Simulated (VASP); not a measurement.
# A VASP study of Calcium (PBEsol): structure first, properties next, part 2 of 3

Aim: relax Calcium, then compute properties on the relaxed cell. The start is a cell from a database of measured crystal structures.

VASP 6.6.1; PBEsol; plane waves and PAW (Ca_sv).

Still holding for the runs below: The k-mesh is coarse for a metal.

So far. Step 2 (Relaxing cell and atoms (PBEsol)): It ends with forces that vanish by symmetry and a pressure of -0.01 GPa. The volume lies -7.3 % from that of the database's start, which holds the thermal and zero-point expansion of its experiment. Step 3 (Second relaxation): It ends with forces that vanish by symmetry and a pressure of -0.02 GPa. The volume moved by under 0.01 %: the run met its threshold at the first step. The relaxed cell has a = 5.450 Å (conventional setting).

## Step 4: Single point with fields (PBEsol)

A single point on the relaxed cell gives a clean self-consistent state, with density, ELF and potential written out.

The input, INCAR:

```
SYSTEM = Ca
PREC = Accurate
ENCUT = 400
EDIFF = 1E-06
NELM = 100
ISMEAR = 1
SIGMA = 0.2
LREAL = .FALSE.
ALGO = Normal
GGA = PS
NBANDS = 11
LORBIT = 11
LWAVE = .FALSE.
LCHARG = .TRUE.
ISIF = 2
LELF = .TRUE.
LVHAR = .TRUE.
```

The input, POSCAR:

```
Ca
1.0
    0.0000000000      2.7249356906      2.7249356906
    2.7249356906      0.0000000000      2.7249356906
    2.7249356906      2.7249356906      0.0000000000
Ca
1
Direct
    0.0000000000      0.0000000000      0.0000000000
```

The input, KPOINTS:

```
Automatic mesh
0
Gamma
6 6 6
0 0 0
```

The projector-augmented-wave data sets are Ca_sv (PBE family, release 64).

Run with:

```sh
> mpirun -np 2 vasp_std
```

What it wrote:

```text
[banner, memory and clock lines left out]
running    2 mpi-ranks, on    1 nodes
 distrk:  each k-point on    2 cores,    1 groups
 distr:  one band on    1 cores,    2 groups

 POSCAR found type information on POSCAR Ca
 POSCAR found :  1 types and       1 ions
 [... a notice as in an earlier step ...]

 LDA part: xc-table for (Slater+PW92), standard interpolation
|                                                                             |
|           W    W    AA    RRRRR   N    N  II  N    N   GGGG   !!!           |
|           W    W   A  A   R    R  NN   N  II  NN   N  G    G  !!!           |
|           W    W  A    A  R    R  N N  N  II  N N  N  G       !!!           |
|           W WW W  AAAAAA  RRRRR   N  N N  II  N  N N  G  GGG   !            |
|           WW  WW  A    A  R   R   N   NN  II  N   NN  G    G                |
|           W    W  A    A  R    R  N    N  II  N    N   GGGG   !!!           |
|                                                                             |
|     The number of bands has been changed from the values supplied in        |
|     The orbitals not found in the WAVECAR file will be initialized with     |
|     random numbers, which is usually adequate. For correlated               |
|     calculations, however, you should redo the groundstate calculation.     |
|     I found NBANDS = 11. Now, NBANDS = 12.                                  |
|                                                                             |

 POSCAR, INCAR and KPOINTS ok, starting setup
 FFT: planning ... GRIDC
 FFT: planning ... GRID_SOFT
 FFT: planning ... GRID
 WAVECAR not read
 entering main loop
       N       E                     dE             d eps       ncg     rms          rms(c)
DAV:   1     0.575313910020E+02    0.57531E+02   -0.43024E+03   384   0.624E+02
DAV:   2    -0.799741253029E+00   -0.58331E+02   -0.57560E+02   440   0.181E+02
DAV:   3    -0.209970322259E+01   -0.13000E+01   -0.12817E+01   552   0.254E+01
DAV:   4    -0.212316998985E+01   -0.23467E-01   -0.23437E-01   460   0.315E+00
DAV:   5    -0.212359395792E+01   -0.42397E-03   -0.42395E-03   536   0.338E-01    0.232E+00
DAV:   6    -0.211558952631E+01    0.80044E-02   -0.75278E-03   424   0.933E-01    0.140E+00
DAV:   7    -0.211160111877E+01    0.39884E-02   -0.14238E-02   428   0.130E+00    0.988E-02
DAV:   8    -0.211143594937E+01    0.16517E-03   -0.93342E-04   464   0.264E-01    0.164E-02
DAV:   9    -0.211143901820E+01   -0.30688E-05   -0.77667E-05   596   0.573E-02    0.752E-03
DAV:  10    -0.211143958409E+01   -0.56590E-06   -0.35174E-06   440   0.195E-02
   1 F= -.21114396E+01 E0= -.21077975E+01  d E =-.109263E-01
```

The job ended after 3.4 s (2 MPI ranks of Intel Xeon Platinum 8488C (Sapphire Rapids), shared host; peak memory 0.24 GiB; 5.4 s of CPU time).

From OUTCAR (step 4):

```text
The static configuration has the point symmetry O_h .

 Found     16 irreducible k-points:

   k-points           NKPTS =     16   k-points in BZ     NKDIM =     16   number of bands    NBANDS=     12

   NELECT =      10.0000    total number of electrons

 E-fermi :   2.0976

 k-point     1 :       0.0000    0.0000    0.0000
  band No.  band energies     occupation
      1     -39.6770      2.00000
      2     -20.6639      2.00000
      3     -20.6639      2.00000
      4     -20.6639      2.00000
      5      -2.0486      2.00000
      6       4.4442     -0.00000
      7       4.4442     -0.00000
      8       4.4442     -0.00000
      9       5.5791     -0.00000
     10       5.5791     -0.00000
    ...

 k-point     2 :       0.1667    0.0000    0.0000
  band No.  band energies     occupation
      1     -39.6727      2.00000
      2     -20.7057      2.00000
      3     -20.6696      2.00000
      4     -20.6696      2.00000
      5      -1.5644      2.00000
      6       3.9607     -0.00000
      7       4.5847     -0.00000
      8       4.5847     -0.00000
      9       5.4828     -0.00000
     10       5.4828     -0.00000
    ...

  Total       -0.0061424     -0.0061424     -0.0061424     -0.0000000     -0.0000000      0.0000000
  in kB       -0.2431923     -0.2431923     -0.2431923     -0.0000000     -0.0000000      0.0000000
  external PRESSURE =      -0.2431923 kB  Pullay stress =       0.0000000 kB

 POSITION                                       TOTAL-FORCE (eV/Angst)
 -----------------------------------------------------------------------------------
      0.00000      0.00000      0.00000         0.000000     -0.000000      0.000000
 -----------------------------------------------------------------------------------
    total drift:                               -0.000000     -0.000000     -0.000000

  FREE ENERGIE OF THE ION-ELECTRON SYSTEM (eV)
  ---------------------------------------------------
  free  energy   TOTEN  =        -2.1114395841 eV

  energy  without entropy=       -2.1005132992  energy(sigma->0) =       -2.10779749

[... 8 parts as in an earlier step ...]

[... 5 further parts left out ...]
```

Numbers from this step:

- SCF cycles: 10
- bands: 12
- pressure: -0.02432 GPa

Valence electrons inside each PAW sphere by angular momentum. Sphere charges, by row:

| atom | s (e) | p (e) | d (e) | tot (e) |
| --- | --- | --- | --- | --- |
| Ca1 | 2.085 | 5.831 | 0.172 | 8.088 |

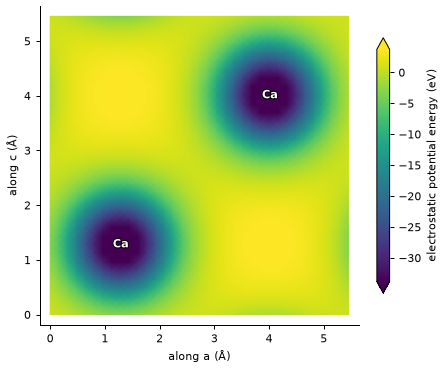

Electrostatic potential energy in the ac plane of the conventional cell at fractional y = 0.000, with atoms of Ca within 0.2 Å of it. With pseudopotentials it is smooth inside the atoms' cores, unlike the true potential. The map starts off the cell's origin, so that atoms lie inside it.

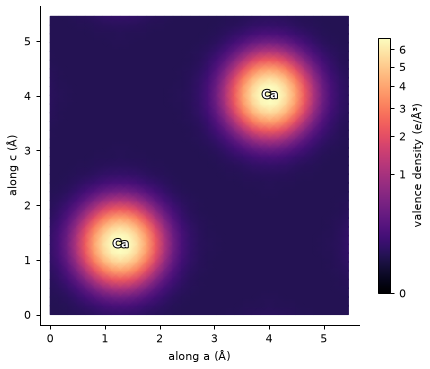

Valence density in the ac plane of the conventional cell at fractional y = 0.000, with atoms of Ca within 0.2 Å of it. It is the smooth field of the valence electrons, not physical close to the nuclei. The map starts off the cell's origin, so that atoms lie inside it. The colour scale is stretched toward low values.

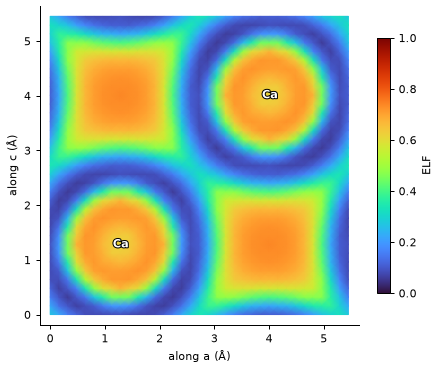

ELF in the ac plane of the conventional cell at fractional y = 0.000, with atoms of Ca within 0.2 Å of it. It is the smooth field of the valence electrons, not physical close to the nuclei. The map starts off the cell's origin, so that atoms lie inside it.

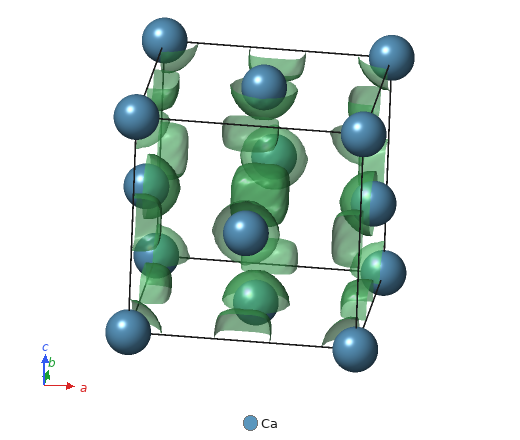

Surface of ELF = 0.66.

In this run the pressure is -0.02 GPa, small enough to go on.

## Step 5: Bands along the symmetry lines (PBEsol)

Levels along the symmetry lines show where the bands peak and cross; KPOINTS_OPT computes them in the converged potential.

The input, INCAR:

```
SYSTEM = Ca
PREC = Accurate
ENCUT = 400
EDIFF = 1E-06
NELM = 100
ISMEAR = 1
SIGMA = 0.2
LREAL = .FALSE.
ALGO = Normal
GGA = PS
NBANDS = 16
LORBIT = 11
LWAVE = .FALSE.
LCHARG = .FALSE.
KPAR = 2
```

POSCAR is that of step 4.

KPOINTS is that of step 4.

The input, KPOINTS_OPT:

```
Line mode
16
Line-mode
Reciprocal
  0.00000000   0.00000000   0.00000000 GAMMA
  0.50000000   0.00000000   0.50000000 X

  0.50000000   0.00000000   0.50000000 X
  0.50000000   0.25000000   0.75000000 W

  0.50000000   0.25000000   0.75000000 W
  0.37500000   0.37500000   0.75000000 K

  0.37500000   0.37500000   0.75000000 K
  0.00000000   0.00000000   0.00000000 GAMMA

  0.00000000   0.00000000   0.00000000 GAMMA
  0.50000000   0.50000000   0.50000000 L

  0.50000000   0.50000000   0.50000000 L
  0.62500000   0.25000000   0.62500000 U

  0.62500000   0.25000000   0.62500000 U
  0.50000000   0.25000000   0.75000000 W

  0.50000000   0.25000000   0.75000000 W
  0.50000000   0.50000000   0.50000000 L

  0.50000000   0.50000000   0.50000000 L
  0.37500000   0.37500000   0.75000000 K

  0.62500000   0.25000000   0.62500000 U
  0.50000000   0.00000000   0.50000000 X
```

Run with:

```sh
> mpirun -np 2 vasp_std
```

What it wrote:

```text
[... set-up lines as in an earlier step ...]
 entering main loop
       N       E                     dE             d eps       ncg     rms          rms(c)
DAV:   1     0.631039365513E+02    0.63104E+02   -0.41978E+03   520   0.468E+02
DAV:   2    -0.788272452058E+00   -0.63892E+02   -0.62556E+02   648   0.152E+02
DAV:   3    -0.209852281364E+01   -0.13103E+01   -0.13016E+01   608   0.206E+01
DAV:   4    -0.212278118259E+01   -0.24258E-01   -0.24250E-01   648   0.277E+00
DAV:   5    -0.212357672650E+01   -0.79554E-03   -0.79554E-03   656   0.395E-01    0.232E+00
DAV:   6    -0.211557454149E+01    0.80022E-02   -0.69306E-03   544   0.704E-01    0.139E+00
DAV:   7    -0.211160278641E+01    0.39718E-02   -0.13746E-02   544   0.971E-01    0.958E-02
DAV:   8    -0.211143694239E+01    0.16584E-03   -0.62884E-04   648   0.198E-01    0.173E-02
DAV:   9    -0.211143945054E+01   -0.25082E-05   -0.54171E-05   680   0.435E-02    0.351E-03
DAV:  10    -0.211143937288E+01    0.77654E-07   -0.33405E-06   608   0.127E-02
   1 F= -.21114394E+01 E0= -.21077974E+01  d E =-.109260E-01
 Start KPOINTS_OPT (optional k-point list driver)
k-point batch [1-16\160]
       N       E                     dE             ncg
DAV:   1    -0.219270260214E+04   -0.49099E+04      512
DAV:   2    -0.324750331740E+04   -0.10548E+04      640
DAV:   3    -0.327169598087E+04   -0.24193E+02      680
DAV:   4    -0.327199060048E+04   -0.29462E+00      648
DAV:   5    -0.327199502721E+04   -0.44267E-02      688
DAV:   6    -0.327199510361E+04   -0.76397E-04      656
DAV:   7    -0.327199510557E+04   -0.19642E-05      592
DAV:   8    -0.327199510563E+04   -0.57112E-07      448
[...]
k-point batch [145-160\160]
       N       E                     dE             ncg
DAV:   1    -0.218935831236E+04   -0.76076E+04      512
DAV:   2    -0.318639990097E+04   -0.99704E+03      640
DAV:   3    -0.320510697740E+04   -0.18707E+02      600
DAV:   4    -0.320546227907E+04   -0.35530E+00      696
DAV:   5    -0.320546859607E+04   -0.63170E-02      600
DAV:   6    -0.320546872816E+04   -0.13210E-03      704
DAV:   7    -0.320546873098E+04   -0.28145E-05      600
DAV:   8    -0.320546873103E+04   -0.53840E-07      560
```

Wall time 18 s (2 MPI ranks); peak memory 0.28 GiB.

Parts of OUTCAR (step 5):

```text
   k-points           NKPTS =     16   k-points in BZ     NKDIM =     16   number of bands    NBANDS=     16

   NELECT =      10.0000    total number of electrons

 E-fermi :   2.0976

 k-point     1 :       0.0000    0.0000    0.0000
  band No.  band energies     occupation
      1     -39.6772      2.00000
      2     -20.6641      2.00000
      3     -20.6641      2.00000
      4     -20.6641      2.00000
      5      -2.0486      2.00000
      6       4.4441     -0.00000
      7       4.4441     -0.00000
      8       4.4441     -0.00000
      9       5.5790     -0.00000
     10       5.5790     -0.00000
    ...

  Total       -0.0061066     -0.0061066     -0.0061066      0.0000000      0.0000000     -0.0000000
  in kB       -0.2417737     -0.2417737     -0.2417737      0.0000000      0.0000000     -0.0000000
  external PRESSURE =      -0.2417737 kB  Pullay stress =       0.0000000 kB

 POSITION                                       TOTAL-FORCE (eV/Angst)
 -----------------------------------------------------------------------------------
      0.00000      0.00000      0.00000         0.000000      0.000000     -0.000000
 -----------------------------------------------------------------------------------
    total drift:                               -0.000000     -0.000000     -0.000000

  FREE ENERGIE OF THE ION-ELECTRON SYSTEM (eV)
  ---------------------------------------------------
  free  energy   TOTEN  =        -2.1114393729 eV

  energy  without entropy=       -2.1005133558  energy(sigma->0) =       -2.10779737

[... 9 parts as in an earlier step ...]

[... 7 further parts left out ...]
```

This step gave:

```yaml
bands: 16
pressure: -0.02418 GPa
```

Electronic bands along the path, in eV, zero at the Fermi level; # counts the bands kept:

```csv
point,#1,#2,#3,#4,#5
Γ,-4.15,2.35,2.35,2.35,3.48
X,-0.54,0.50,1.00,4.20,4.40
W,0.14,0.67,0.67,2.61,4.40
K,-0.03,0.36,0.83,3.33,4.11
Γ,-4.15,2.35,2.35,2.35,3.48
L,-1.06,-0.16,2.23,2.23,4.21
U,-0.03,0.36,0.83,3.33,4.11
W,0.14,0.67,0.67,2.61,4.40
L,-1.06,-0.16,2.23,2.23,4.21
K,-0.03,0.36,0.83,3.33,4.11
jump to U,-0.03,0.36,0.83,3.33,4.11
X,-0.54,0.50,1.00,4.20,4.40
```

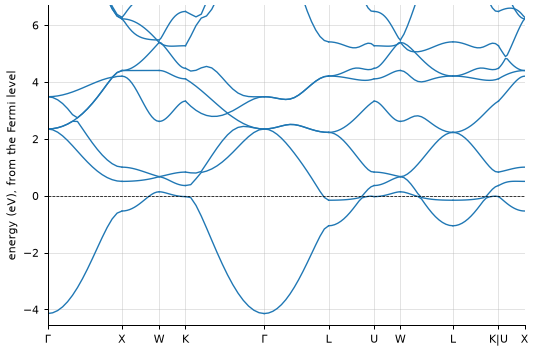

Electronic bands along the path.

There is no gap at this level.

Of the bands kept, 2 cross the Fermi level on this path.

## Step 6: Total and projected DOS (PBEsol)

A density of states needs more k-points than a total energy; ISMEAR = -5 takes tetrahedra, and LORBIT projects the states on the PAW spheres. The mesh is finer than in the run before.

INCAR, as its differences from that of step 5:

```diff
@@ -5,3 +5,3 @@
 NELM = 100
-ISMEAR = 1
+ISMEAR = -5
 SIGMA = 0.2
@@ -15 +15,2 @@
 KPAR = 2
+NEDOS = 2001
```

POSCAR is that of step 5.

The input, KPOINTS:

```
Automatic mesh
0
Gamma
9 9 9
0 0 0
```

Run with:

```sh
> mpirun -np 2 vasp_std
```

What it wrote:

```text
[... set-up lines as in an earlier step ...]
 entering main loop
       N       E                     dE             d eps       ncg     rms          rms(c)
DAV:   1     0.664334001790E+02    0.66433E+02   -0.42193E+03  1120   0.470E+02
DAV:   2    -0.600446124931E+00   -0.67034E+02   -0.65631E+02  1352   0.156E+02
DAV:   4    -0.213897579646E+01   -0.22376E-01   -0.22506E-01  1376   0.244E+00
DAV:   5    -0.213933601314E+01   -0.36022E-03   -0.36466E-03  1480   0.239E-01    0.226E+00
DAV:   6    -0.213181565446E+01    0.75204E-02   -0.66733E-03  1272   0.700E-01    0.136E+00
DAV:   7    -0.212972009029E+01    0.20956E-02   -0.13526E-02  1224   0.965E-01    0.970E-02
DAV:   8    -0.212921509566E+01    0.50499E-03   -0.66927E-04  1400   0.208E-01    0.160E-02
DAV:   9    -0.212920160338E+01    0.13492E-04   -0.61258E-05  1576   0.442E-02    0.650E-03
DAV:  10    -0.212921002602E+01   -0.84226E-05   -0.27451E-06  1248   0.130E-02    0.583E-04
DAV:  11    -0.212920943112E+01    0.59490E-06   -0.15040E-07   680   0.340E-03
   1 F= -.21292094E+01 E0= -.21292094E+01  d E =0.000000E+00
 -----------------------------------------------------------------------------
|                                                                             |
|           W    W    AA    RRRRR   N    N  II  N    N   GGGG   !!!           |
|           W    W   A  A   R    R  NN   N  II  NN   N  G    G  !!!           |
|           W    W  A    A  R    R  N N  N  II  N N  N  G       !!!           |
|           W WW W  AAAAAA  RRRRR   N  N N  II  N  N N  G  GGG   !            |
|           WW  WW  A    A  R   R   N   NN  II  N   NN  G    G                |
|           W    W  A    A  R    R  N    N  II  N    N   GGGG   !!!           |
|                                                                             |
|     Tetrahedron method does not include variations of the Fermi             |
|     occupations, so forces and stress will be inaccurate. We suggest        |
|     using a different smearing scheme ISMEAR = 1 or 2 for metals in         |
|     relaxations.                                                            |
|                                                                             |
 -----------------------------------------------------------------------------
```

The job ended after 6.2 s (2 MPI ranks; peak memory 0.28 GiB; 11 s of CPU time).

Parts of OUTCAR (step 6):

```text
   k-points           NKPTS =     35   k-points in BZ     NKDIM =     35   number of bands    NBANDS=     16

   NELECT =      10.0000    total number of electrons

 E-fermi :   2.0587

 k-point     1 :       0.0000    0.0000    0.0000
  band No.  band energies     occupation
      1     -39.6675      2.00000
      2     -20.6548      2.00000
      3     -20.6548      2.00000
      4     -20.6548      2.00000
      5      -2.0492      2.00000
      6       4.4494      0.00000
      7       4.4494      0.00000
      8       4.4494      0.00000
      9       5.5849      0.00000
     10       5.5849      0.00000
    ...

  Total       -0.0355751     -0.0355751     -0.0355751      0.0000000     -0.0000000     -0.0000000
  in kB       -1.4085051     -1.4085051     -1.4085051      0.0000000     -0.0000000     -0.0000000
  external PRESSURE =      -1.4085051 kB  Pullay stress =       0.0000000 kB

 POSITION                                       TOTAL-FORCE (eV/Angst)
 -----------------------------------------------------------------------------------
      0.00000      0.00000      0.00000        -0.000000     -0.000000     -0.000000
 -----------------------------------------------------------------------------------
    total drift:                               -0.000000     -0.000000     -0.000000

  FREE ENERGIE OF THE ION-ELECTRON SYSTEM (eV)
  ---------------------------------------------------
  free  energy   TOTEN  =        -2.1292094311 eV

  energy  without entropy=       -2.1292094311  energy(sigma->0) =       -2.12920943

[... 6 parts as in an earlier step ...]

[... 10 further parts left out ...]
```

With tetrahedra the forces and stress of a metal are not exact derivatives of the energy.

This step gave:

```
SCF cycles             : 11
irreducible k-points   : 35
free energy (TOTEN)    : -2.129 eV
Fermi energy           : 2.059 eV
pressure               : -0.1409 GPa
DOS at the Fermi level : 1.211 states/eV/cell
```

(Part 2 of 3 ends here.)

[Lines on the potential files, build, host, timing and source positions are cut from VASP's logs without a mark.]

[Logs are printed without paths, hosts, clocks, repeated set-up lines and the standing remarks that a program may print on its own settings, such as how far it seeks lower states.]

[Hosts, paths, dates, database ids (printed as entryN), source tags and the programs' standing remarks are cut or masked in the printed files.]

[A measured line is paired with the nearest computed mode of its activity, which favours agreement.]

[In band tables of VASP the shares of atoms and orbitals are scaled to a sum of 1 inside the atoms' spheres.]
